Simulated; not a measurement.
# SnO2 (P4_2/mnm): the host for defect calculations

Before any defect goes in: SnO2 (P4_2/mnm) at rest, and how it screens a charge.

Method: plane-wave PAW DFT, PBEsol; relaxation of the host's cell and atoms, in the first sound run; inputs show where later runs differ.

### 1. The starting structure

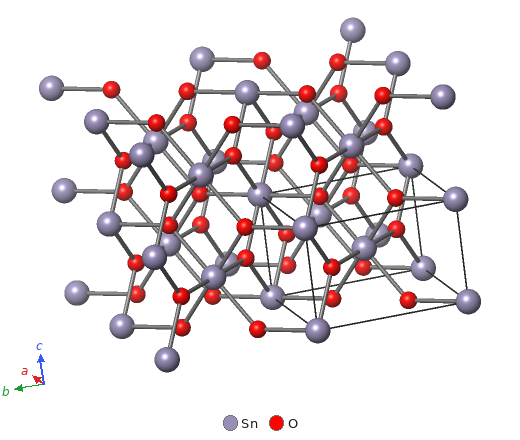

Start, viewed from a free direction; tin purple, oxygen red. 2×2×2 cells are drawn. Some periodic images of atoms are drawn too.

### 2. Host cell relaxation

Lattice and positions are set free, within the symmetry that the program keeps.

Input file cell/input.yaml:

```yaml
crystal:
  lattice:
    - [4.764818, 0.0, 0.0]
    - [0.0, 4.764818, 0.0]
    - [0.0, 0.0, 3.2074998]
  atoms:
    - { symbol: Sn, position: [0.5, 0.5, 0.5] }
    - { symbol: Sn, position: [0.0, 0.0, 0.0] }
    - { symbol: O, position: [0.1940277, 0.8059723, 0.5] }
    - { symbol: O, position: [0.8059723, 0.1940277, 0.5] }
    - { symbol: O, position: [0.3059723, 0.3059723, 0.0] }
    - { symbol: O, position: [0.6940277, 0.6940277, 0.0] }
basis:
  ecutwfc: 420
  xc_grid: 2
hamiltonian:
  xc: pbesol
kpoints:
  mp_grid: { grid: [6, 6, 9] }
scf:
  occupations: { method: fixed }
  max_iter: 100
relax:
  f_tol: 0.005
  max_steps: 60
  cell: {}
output:
  forces: true
  stress: true
checkpoint:
  write: "../cell.run"
  compress: false
  write_wavefunctions: false
  write_every: 100000
```

Launch:

```
> dft run input.yaml --threads 2 --pin off --max-ram 3768MiB --backend cpu --events-out ev --progress --plain --runs-dir out
```

Numbers of over 12 decimals in the logs are rounded to 6 here.

Output:

```text
[... repeated set-up lines and file paths are left out, and long positions are rounded to six places ...]
Engine: dft, aarch64-unknown-linux-gnu
Pseudopotentials: kind: paw
Pseudopotential: Sn, paw, valence charge 14, recommended cutoff 420 eV (normal), Sn.paw
Pseudopotential: O, paw, valence charge 6, recommended cutoff 420 eV (normal), O.paw
Functional definition: PBEsol
  exchange = pbesol_x
  correlation = pbesol_c
Crystal: 6 atoms, lattice volume = 72.821 Å³
Basis set: ecut = 420 eV, 1435 PW (Γ), exchange–correlation on 64×64×48 points (8 copies of the dense FFT grid, shifted against one another)
Bands: 32, of which v1, the nominal top of the filled ones, is band 26 counted from 1 (25 counted from 0)
Symmetry: 16 space group operations
Space group: P42/mnm (ITA 136), of the structure as read, at distance tolerance 4.2e-5 Å
k-points: 50 of 324
Non-local potential: Sn, projectors of the file, l = 0: 2, l = 1: 2, l = 2: 2, l = 3: 2
Non-local potential: O, projectors of the file, l = 0: 2, l = 1: 2, l = 2: 1
PAW form: soft (Blöchl's): semilocal exchange-correlation on the pseudo side does not see the compensation charge
PAW frozen core: Sn, regenerated for the run's functional, and the local potential with it (the file was generated under x = pbe(κ = 0.804, μ = 0.219515), c = pbe(β = 0.066725))
PAW frozen core: O, regenerated for the run's functional, and the local potential with it (the file was generated under x = pbe(κ = 0.804, μ = 0.219515), c = pbe(β = 0.066725))
PAW one-centre angular grid: Sn, 590 points (default); XC on 64 Gauss nodes
PAW one-centre angular grid: O, 110 points (default); XC on 64 Gauss nodes
Initial density: superposition of atomic densities (neutral atoms: chi_scale 0, normalization atom), corrected by the library's trained network
Initial wavefunctions: pseudopotential atomic-orbital guess
Functional: x = pbesol(κ = 0.804, μ = 0.123457), c = pbesol(β = 0.046)
SCF iter   1: F=—  HF=-14143.109314 eV  |F-HF|=—  |Δ(HF+E_count)|=         —  Δρ=1.61e-2  dr2=1.51e-1  ethr=1.77e-3  ⟨swp⟩=4.5  Hψ=6013  notcnv=0  defer=198
preconditioner: auto → Resta (q_TF=auto, 2.579 Å⁻¹)  ε∞=3.6  [insulator: Δε(μ)=0.812 eV  Ē_g=19.400 eV  n_scr=18 (ndim 8)  ℏωp=31.4 eV  f_vac=0.030  ε∞_Penn≈3.6]
SCF iter   2: F=—  HF=-14143.067237 eV  |F-HF|=—  |Δ(HF+E_count)|=   4.21e-2  Δρ=2.51e-3  dr2=2.18e-3  ethr=2.89e-4  ⟨swp⟩=2.1  Hψ=2567  notcnv=0  defer=200
SCF iter   3: F=—  HF=-14143.067197 eV  |F-HF|=—  |Δ(HF+E_count)|=   3.99e-5  Δρ=1.22e-3  dr2=6.18e-4  ethr=4.19e-6  ⟨swp⟩=2.0  Hψ=2912  notcnv=0  defer=150
automatic band count: iteration 3 solves 31 bands in place of 32: the levels show a gap, and the empty bands left out lie too high to hold charge; the band table lists the bands solved (type scf.n_extra_bands for more)
SCF iter   4: F=—  HF=-14143.067266 eV  |F-HF|=—  |Δ(HF+E_count)|=   6.82e-5  Δρ=4.70e-4  dr2=1.28e-4  ethr=1.19e-6  ⟨swp⟩=1.0  Hψ=1512  notcnv=0  defer=67
SCF iter   5: F=—  HF=-14143.067270 eV  |F-HF|=—  |Δ(HF+E_count)|=   4.65e-6  Δρ=8.86e-5  dr2=6.79e-6  ethr=2.47e-7  ⟨swp⟩=2.9  Hψ=3089  notcnv=0  defer=40
SCF iter   6: F=—  HF=-14143.067241 eV  |F-HF|=—  |Δ(HF+E_count)|=   2.97e-5  Δρ=1.74e-5  dr2=1.49e-7  ethr=1.31e-8  ⟨swp⟩=2.9  Hψ=2782  notcnv=0  defer=38
SCF iter   7: F=-14143.067241 eV  HF=-14143.067241 eV  |F-HF|=2.35e-9  |Δ(HF+E_count)|=   3.75e-8  Δρ=3.22e-6  dr2=7.17e-9  ethr=1.92e-10  ⟨swp⟩=4.9  Hψ=5383  notcnv=0
SCF 1 converged in 7 iterations: F = -14143.067241 eV  dr2 = 7.17e-9
  greatest PAW one-centre occupation: 0.996 electrons in one spin orbital (limit 2), on the Sn atom at site 1 (counted from 0), in its partial waves of l = 2
relax step   1: F+E_penalty+E_count = -14143.06724058 eV  Δ(F+E_penalty+E_count) = +0.000e0 eV  max|allowed force component| = 2.288e-2 eV/Å  Δτ_max = 0.0000 Å  P = +0.610 GPa  Ω = 72.821 Å³  (7 SCF iters, dr2 threshold 1.00e-7 eV, accepted)
[... the SCF cycles and remarks between the steps are left out from here to the last step ...]
relax step   2: F+E_penalty+E_count = -14143.06661809 eV  Δ(F+E_penalty+E_count) = +6.225e-4 eV  max|allowed force component| = 5.690e-3 eV/Å  Δτ_max = 0.0026 Å  P = +0.014 GPa  Ω = 73.025 Å³  energy of the carried Pulay correction = -1.116e-3 eV  (4 SCF iters, dr2 threshold 6.00e-7 eV, accepted)
relax step   3: F+E_penalty+E_count = -14143.06660778 eV  Δ(F+E_penalty+E_count) = +1.031e-5 eV  max|allowed force component| = 4.605e-3 eV/Å  Δτ_max = 0.0008 Å  P = -0.009 GPa  Ω = 73.041 Å³  energy of the carried Pulay correction = -1.207e-3 eV  (3 SCF iters, dr2 threshold 1.01e-7 eV, accepted)
relax step   4: F+E_penalty+E_count = -14143.06660366 eV  Δ(F+E_penalty+E_count) = +4.115e-6 eV  max|allowed force component| = 2.572e-3 eV/Å  Δτ_max = 0.0001 Å  P = -0.003 GPa  Ω = 73.043 Å³  energy of the carried Pulay correction = -1.217e-3 eV  (4 SCF iters, dr2 threshold 1.02e-8 eV, accepted)
Initial wavefunctions: pseudopotential atomic-orbital guess (no wavefunctions were taken with the density)
iter 1 solved again at ethr=2.21e-8 eV; its pass at ethr=3.10e-3 eV (dr2=1.15e-5 eV) is discarded
SCF iter   1: F=—  HF=-14143.067705 eV  |F-HF|=—  |Δ(HF+E_count)|=         —  Δρ=6.40e-5  dr2=1.15e-7  ethr=2.21e-8  ⟨swp⟩=3.8  Hψ=10591  notcnv=0  defer=198
SCF iter   2: F=—  HF=-14143.067673 eV  |F-HF|=—  |Δ(HF+E_count)|=   3.26e-5  Δρ=3.22e-5  dr2=3.01e-8  ethr=2.22e-10  ⟨swp⟩=2.0  Hψ=2314  notcnv=0  defer=197
SCF iter   3: F=—  HF=-14143.067677 eV  |F-HF|=—  |Δ(HF+E_count)|=   4.01e-6  Δρ=5.64e-6  dr2=2.35e-9  ethr=5.80e-11  ⟨swp⟩=2.0  Hψ=2059  notcnv=0  defer=197
SCF iter   4: F=-14143.067677 eV  HF=-14143.067677 eV  |F-HF|=1.75e-10  |Δ(HF+E_count)|=   1.02e-7  Δρ=3.75e-7  dr2=2.55e-11  ethr=1.00e-12  ⟨swp⟩=4.0  Hψ=7252  notcnv=0
SCF 5 converged in 4 iterations: F = -14143.067677 eV  dr2 = 2.55e-11
relax step   5: F+E_penalty+E_count = -14143.06767686 eV  Δ(F+E_penalty+E_count) = -1.073e-3 eV  max|allowed force component| = 2.572e-3 eV/Å  Δτ_max = 0.0000 Å  P = +0.022 GPa  Ω = 73.043 Å³  stress off target by 4.25e-2 GPa  SCF on the basis re-selected at this cell (its energy is not comparable with the rows above)  (4 SCF iters)
basis re-selected at this cell: Δ(F+E_penalty+E_count) = -1.073e-3 eV, ΔP = +0.025 GPa vs the last step (what re-selecting the basis moved, of the pressure what is left beyond the Pulay correction that the steps carried, after the strain that the cell walked [...]
SCF converged after 4 iterations
Free energy (F): -14143.067677 eV
Harris-Foulkes:  -14143.067677 eV  (|F-HF|=1.75e-10)
Internal energy: -14143.067677 eV  (E = F + TS)
E sigma→0 (E₀):  -14143.067677 eV
Fermi energy:    9.089902 eV
--- Per-component energies (eV) ---
  E_band       = -136.272554
  E_kinetic    = 1079.363245
  E_local      = -2894.343506  (includes V_loc(G=0)·N_el)
  E_nonlocal   = 139.012399
  E_hartree    = 1494.767307
  E_xc         = -1043.558699
  E_vxc        = -561.546430  (∫ρ·V_xc dr)
  E_paw        = -8763.195281  (= ΣΔE_a)
  E_vpaw       = -888.302773  (= ΣTr[D̂ρ^β])
  E_aug_tail   = 0.009917  (compensation charges beyond the density's cutoff)
  E_ewald      = -4155.833889
  E_core_change = 0.710831  (= ΣΔE_core)
  E_smearing   = -0.000000  (= −TS)
  E_closure    = 0.000000  (closes the sum)
  Σ components = -14143.067677   (vs F -14143.067677, Δ=0.00e0)
--- Forces (eV/Å), atoms counted from 1 ---
  atom   1  Sn     0.00000000     0.00000000     0.00000000
  atom   2  Sn     0.00000000    -0.00000000     0.00000000
  atom   3  O     -0.00257180     0.00257180     0.00000000
  atom   4  O      0.00257180    -0.00257180     0.00000000
  atom   5  O      0.00257180     0.00257180     0.00000000
  atom   6  O     -0.00257180    -0.00257180     0.00000000
  max |Σ_I F_I| component: 1.73e-18 eV/Å
--- Stress (GPa, compression-positive) ---
        0.042487       0.000000       0.000000
        0.000000       0.042487       0.000000
        0.000000       0.000000      -0.018821
  P = ⅓ Tr σ = 0.0221 GPa (0.221 kbar)
--- Relaxed structure (4 steps of the walk, 4 accepted, 1 SCFs on fresh bases) ---
  F+E_penalty+E_count = -14143.06767686 eV   max|allowed force component| = 2.572e-3 eV/Å   (the final SCF, on the basis selected at the relaxed cell)
  cell:  # Å, volume = 73.0431 Å³
    - [4.768401, 0.0, 0.0]
    - [0.0, 4.768401, 0.0]
    - [0.0, 0.0, 3.212428]
  atoms:
    - { symbol: Sn, position: [0.500000, 0.500000, 0.500000] }
    - { symbol: Sn, position: [0, 0, 0.0] }
    - { symbol: O, position: [0.193746, 0.806254, 0.500000] }
    - { symbol: O, position: [0.806254, 0.193746, 0.500000] }
    - { symbol: O, position: [0.306254, 0.306254, 0.0] }
    - { symbol: O, position: [0.693746, 0.693746, 0.0] }
```

Elapsed: 11 s, on 2 threads of Arm Neoverse V2, shared host; peak memory 0.39 GiB; 22 s of CPU time.

Step by step:

```
step  energy less that of the first step (eV)  largest force component (eV/Å)  pressure (GPa)  volume (Å³)
   1                                   0.0000                          0.0229            0.61        72.82
   2                                   0.0006                          0.0057            0.01        73.02
   3                                   0.0006                          0.0046           -0.01        73.04
   4                                   0.0006                          0.0026            0.00        73.04
  5*                                  -0.0004                          0.0026            0.02        73.04
```

Relaxation steps marked * repeat the geometry before them on a plane-wave basis chosen anew for their cell, so energy and pressure can jump there.

The run keeps the 16 symmetry operations that it works with, so distortions that break them were not tested.

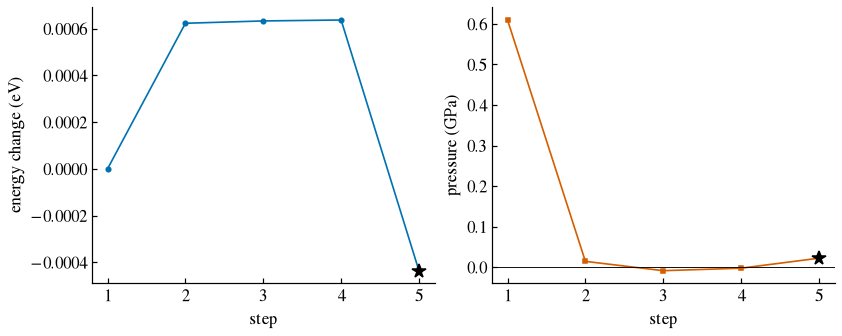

Energy and pressure along the relaxation. Stars mark steps on a basis chosen anew.

| conventional cell, symmetrised | before | after | change |
| --- | --- | --- | --- |
| a (Å) | 4.765 | 4.768 | +0.1 % |
| b (Å) | 4.765 | 4.768 | +0.1 % |
| c (Å) | 3.207 | 3.212 | +0.2 % |
| volume (Å³/atom) | 12.14 | 12.17 | +0.3 % |

Final coordinates:

```xyz
6
Lattice="4.7684 0.0000 0.0000 0.0000 4.7684 0.0000 0.0000 0.0000 3.2124" Properties=species:S:1:pos:R:3 pbc="T T T"
Sn    2.3842    2.3842    1.6062
Sn    0.0000    0.0000    0.0000
O     0.9239    3.8445    1.6062
O     3.8445    0.9239    1.6062
O     1.4603    1.4603    0.0000
O     3.3081    3.3081    0.0000
```

This step gave:

```
pressure : 0.02205 GPa
```

The cell grew by 0.3 % in volume.

### 3. Dielectric tensors of the host

The response to a uniform electric field gives the electronic dielectric tensor.

This step: plane-wave PAW DFPT, PBEsol; dielectric tensors, Born charges and zone-centre modes of the host.

Input file eps/input.yaml:

```yaml
crystal:
  lattice:
    - [4.7684009418, 0.0, 0.0]
    - [0.0, 4.7684009418, 0.0]
    - [0.0, 0.0, 3.2124282198]
  atoms:
    - { symbol: Sn, position: [0.5, 0.5, 0.5] }
    - { symbol: Sn, position: [0.0, 0.0, 0.0] }
    - { symbol: O, position: [0.1937458304, 0.8062541696, 0.5] }
    - { symbol: O, position: [0.8062541696, 0.1937458304, 0.5] }
    - { symbol: O, position: [0.3062541696, 0.3062541696, 0.0] }
    - { symbol: O, position: [0.6937458304, 0.6937458304, 0.0] }
basis:
  ecutwfc: 420
hamiltonian:
  xc: pbesol
kpoints:
  mp_grid: { grid: [5, 5, 7] }
scf:
  occupations: { method: fixed }
  max_iter: 100
phonons:
  method: dfpt
  dielectric: true
  rigid_motions: translations
```

Output:

```text
[...]
Crystal: 6 atoms, lattice volume = 73.043 Å³
Basis set: ecut = 420 eV, 1435 PW (Γ), exchange–correlation on 64×64×48 points (8 copies of the dense FFT grid, shifted against one another)
Bands: 32, of which v1, the nominal top of the filled ones, is band 26 counted from 1 (25 counted from 0)
[... 1 set-up line as in the run before ...]
k-points: 88 of 175 (irreducible under 1 space group operation, time reversal used)
[...]
SCF iter   1: F=—  HF=-14143.109908 eV  |F-HF|=—  |Δ(HF+E_count)|=         —  Δρ=1.61e-2  dr2=1.51e-1  ethr=1.77e-3  ⟨swp⟩=4.4  Hψ=10634  notcnv=0  defer=350
[...]
SCF iter   9: F=-14143.067618 eV  HF=-14143.067618 eV  |F-HF|=7.28e-12  |Δ(HF+E_count)|=  2.73e-11  Δρ=6.32e-8  dr2=3.94e-12  ethr=1.00e-12  ⟨swp⟩=12.8  Hψ=18023  notcnv=0
SCF 1 converged in 9 iterations: F = -14143.067618 eV  dr2 = 3.94e-12
[...]
NSCF: frozen V_eff on 7 k-points
DFPT response loops at Γ: preconditioner auto → Resta (q_TF=auto, 2.578 Å⁻¹)  ε∞=8.1 (no band partly filled); β = 1.00, the filter's whole step (`scf.mixing.beta` (0.50) is not read by the response loops at its default; [...]
── the response to a field inside a basis, on 8×8×12 k-points: an SCF that follows is theirs, and a resumed run solves both again ──
Bands: 27, of which v1, the nominal top of the filled ones, is band 26 counted from 1 (25 counted from 0)
k-points: 60 of 768
[...]
Eigensolver: Dense (60 Hₖ)
SCF iter   1: F=—  HF=-14143.032661 eV  |F-HF|=—  |Δ(HF+E_count)|=         —  Δρ=4.61e-4  dr2=3.35e-5  ethr=1.00e-1
[...]
SCF iter   4: F=-14143.032656 eV  HF=-14143.032656 eV  |F-HF|=1.28e-8  |Δ(HF+E_count)|=   3.85e-8  Δρ=6.58e-6  dr2=3.42e-8  ethr=1.75e-9
SCF 1 converged in 4 iterations: F = -14143.032656 eV  dr2 = 3.42e-8
[...]
WARN: field response: ε∞ stands inside a basis, on 8×8×12 points; [...]
SCF converged after 9 iterations
Free energy (F): -14143.067618 eV
[...]
Internal energy: -14143.067618 eV  (E = F + TS)
E sigma→0 (E₀):  -14143.067618 eV
Fermi energy:    9.090080 eV
[...]
--- Band table (eV; the first three rows and the last of 88) ---
[...]
[... further k-points left out ...]
--- Phonons (Γ-DFPT): 4 representative perturbations + reference, on 88 of 175 k-points (Σ response iterations 14) ---
  k mesh reduced under 1 symmetry operation, with k and −k counted as one. Each operation leaves every solved perturbation unchanged. A smaller set is not considered because the run solves the response to a homogeneous field
  ASR residual: 2.424e-5 → 0.000e0 eV/Å²; symmetrization residual: 5.895e-6 eV/Å²
  ASR residual per site (eV/Å²): 2.42e-5 2.42e-5 1.16e-5 1.16e-5 1.16e-5 1.16e-5
  Γ frequencies (cm⁻¹): 0.00 0.00 0.00 103.77 143.27 219.68 219.68 271.69 271.69 341.97 447.60 453.96 453.96 545.11 576.00 576.00 607.89 733.21
  ε∞ (high-frequency dielectric tensor):
        4.594096     0.000000     0.000000
        0.000000     4.594096     0.000000
        0.000000     0.000000     4.901033
  ε⁰ (static dielectric tensor: ions relaxed, cell fixed):
       13.485519    -0.000000     0.000000
       -0.000000    13.485519     0.000000
        0.000000     0.000000    10.423573
  ε⁰ − ε∞ (ionic part):
        8.891423    -0.000000     0.000000
       -0.000000     8.891423     0.000000
        0.000000     0.000000     5.522540
  softest optical mode at Γ: 103.77 cm⁻¹; the repairs (sum rule, projections) moved no ω² at Γ by more than (1.43 cm⁻¹)²
  Born effective charges Z* (e; rows j = field, columns β = displacement):
    site 0:
         4.13814   -0.49338    0.00000
        -0.49338    4.13814    0.00000
         0.00000    0.00000    4.54942
    site 1:
         4.13814    0.49338    0.00000
         0.49338    4.13814    0.00000
         0.00000    0.00000    4.54942
    site 2:
        -2.06907    0.76198    0.00000
         0.76198   -2.06907    0.00000
         0.00000    0.00000   -2.27471
    site 3:
        -2.06907    0.76198    0.00000
         0.76198   -2.06907    0.00000
         0.00000    0.00000   -2.27471
    site 4:
        -2.06907   -0.76198    0.00000
        -0.76198   -2.06907    0.00000
         0.00000    0.00000   -2.27471
    site 5:
        -2.06907   -0.76198    0.00000
        -0.76198   -2.06907    0.00000
         0.00000    0.00000   -2.27471
  Z* charge neutrality: 9.597e-3 e pre-enforcement
  solved inside a basis spanned on kpoints, on 8×8×12 k-points, its susceptibility summed on 10×10×14: ε∞ is read to err by 2.3e-2, Z* by 3.1e-2 e (field_mesh: kpoints solves on kpoints); Z* is corrected for what the basis lacks
  optical modes at Γ without the LO–TO term, one row a degenerate level:
      ω (cm⁻¹)  modes    IR ((D/Å)²/amu)
        103.77      1             0.0000
        143.27      1             0.0000
        219.68      2            19.6878
        271.69      2             4.8095
        341.97      1             0.0000
        447.60      1            37.8906
        453.96      2             0.0000
        545.11      1             0.0000
        576.00      2            45.0889
        607.89      1             0.0000
        733.21      1             0.0000
  optical modes at Γ + LO–TO along q̂ = [1.0000, 0.0000, 0.0000]:
      ω (cm⁻¹)  modes    IR ((D/Å)²/amu)
        103.77      1             0.0000
        143.27      1             0.0000
        219.68      1             9.8439
        257.04      1             0.3464
        271.69      1             2.4047
        322.48      1             3.9645
        341.97      1             0.0000
        447.60      1            37.8906
        453.96      2             0.0000
        545.11      1             0.0000
        576.00      1            22.5444
        607.89      1             0.0000
        710.58      1            30.4822
        733.21      1             0.0000
  optical modes at Γ + LO–TO along q̂ = [0.0000, 1.0000, 0.0000]:
      ω (cm⁻¹)  modes    IR ((D/Å)²/amu)
        103.77      1             0.0000
        143.27      1             0.0000
        219.68      1             9.8439
        257.04      1             0.3464
        271.69      1             2.4047
        322.48      1             3.9645
        341.97      1             0.0000
        447.60      1            37.8906
        453.96      2             0.0000
        545.11      1             0.0000
        576.00      1            22.5444
        607.89      1             0.0000
        710.58      1            30.4822
        733.21      1             0.0000
  optical modes at Γ + LO–TO along q̂ = [0.0000, 0.0000, 1.0000]:
      ω (cm⁻¹)  modes    IR ((D/Å)²/amu)
        103.77      1             0.0000
        143.27      1             0.0000
        219.68      2            19.6878
        271.69      2             4.8095
        341.97      1             0.0000
        453.96      2             0.0000
        545.11      1             0.0000
        576.00      2            45.0889
        607.89      1             0.0000
        652.76      1            37.8906
        733.21      1             0.0000
```

The job ended after 2.2 min (2 threads; peak memory 1.1 GiB; 4.2 min of CPU time).

Electronic dielectric tensor:

```
4.59 0.00 0.00
0.00 4.59 0.00
0.00 0.00 4.90
```

Static dielectric tensor:

```
13.49  0.00  0.00
 0.00 13.49  0.00
 0.00  0.00 10.42
```

The principal values of the electronic dielectric tensor are 4.59, 4.59 and 4.90. The principal values of the static dielectric tensor are 10.42, 13.49 and 13.49.

### 4. Results

| Property | Result |
| --- | --- |
| primitive cell vectors, lengths | 4.768, 4.768, 3.212 Å |
| electronic dielectric constant | principal values (4.59, 4.59, 4.90) |
| static dielectric constant | principal values (10.42, 13.49, 13.49) |
| gap on the k-mesh of the response run (PBEsol) | 0.92 eV |

The k-mesh can miss the band edges, so this gap is an upper bound at this level. All at zero temperature.

[Logs are printed without paths, hosts, clocks, repeated set-up lines and the standing remarks that a program may print on its own settings, such as how far it seeks lower states.]

[Hosts, paths, dates, database ids (printed as entryN), source tags and the programs' standing remarks are cut or masked in the printed files.]

[Runs of the host that timed out are not shown.]

[For some hosts the program warned that the k-mesh of the response run may be too coarse for force constants and the static dielectric constant; such warnings are not always shown.]
